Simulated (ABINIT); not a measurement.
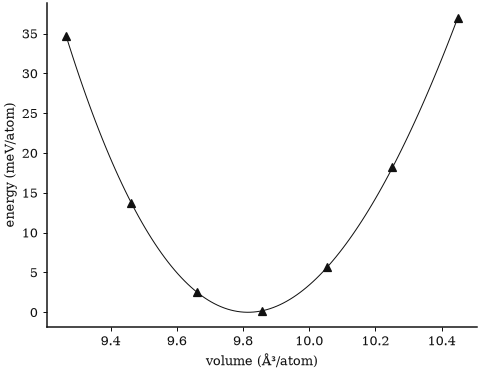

The picture above shows the energy against volume.

Method: plane-wave DFT, collinear spins; energies at scaled volumes of the given cell, shape and fractions fixed, counted from the fit's minimum, third-order Birch-Murnaghan fit (ABINIT 10.8.3). Level: PBEsol, collinear spin.

**For which of these solids was it computed?**
A. VWC₂, R-3m (No. 166)
B. Fe, P6_3/mmc (No. 194)
C. ErSi₂, P6/mmm (No. 191)

B, Fe: energy from 0.18 meV/atom to 37.00 meV/atom, V0 9.815 Å³/atom, B0 325 GPa. The others give: VWC₂, energy from 0.45 meV/atom to 72.78 meV/atom, V0 9.575 Å³/atom, B0 360 GPa; ErSi₂, energy from 0.05 meV/atom to 42.25 meV/atom, V0 17.79 Å³/atom, B0 94.3 GPa.

For ErSi₂, limits of the calculation: may lie on a higher state; pressures at fixed basis lie under the slope of the energies; shape and atomic fractions are frozen while scaling, which makes layered, chain and framework solids too stiff.

For Fe, limits of the calculation: pressures at fixed basis lie under the slope of the energies; shape and atomic fractions are frozen while scaling, which makes layered, chain and framework solids too stiff.

For VWC₂, limits of the calculation: pressures at fixed basis lie under the slope of the energies; shape and atomic fractions are frozen while scaling, which makes layered, chain and framework solids too stiff.

Cost: 3 timed runs behind this (PBEsol equation of state; inputs of 2 to 4 atoms) needed 13 to 52 min of wall time each, on 1 to 4 threads or MPI ranks of Arm Neoverse V1 or Arm Neoverse V2. Launch command of the longest: `abinit run.abi > log 2>&1`. The hosts were shared, so the times are rough.
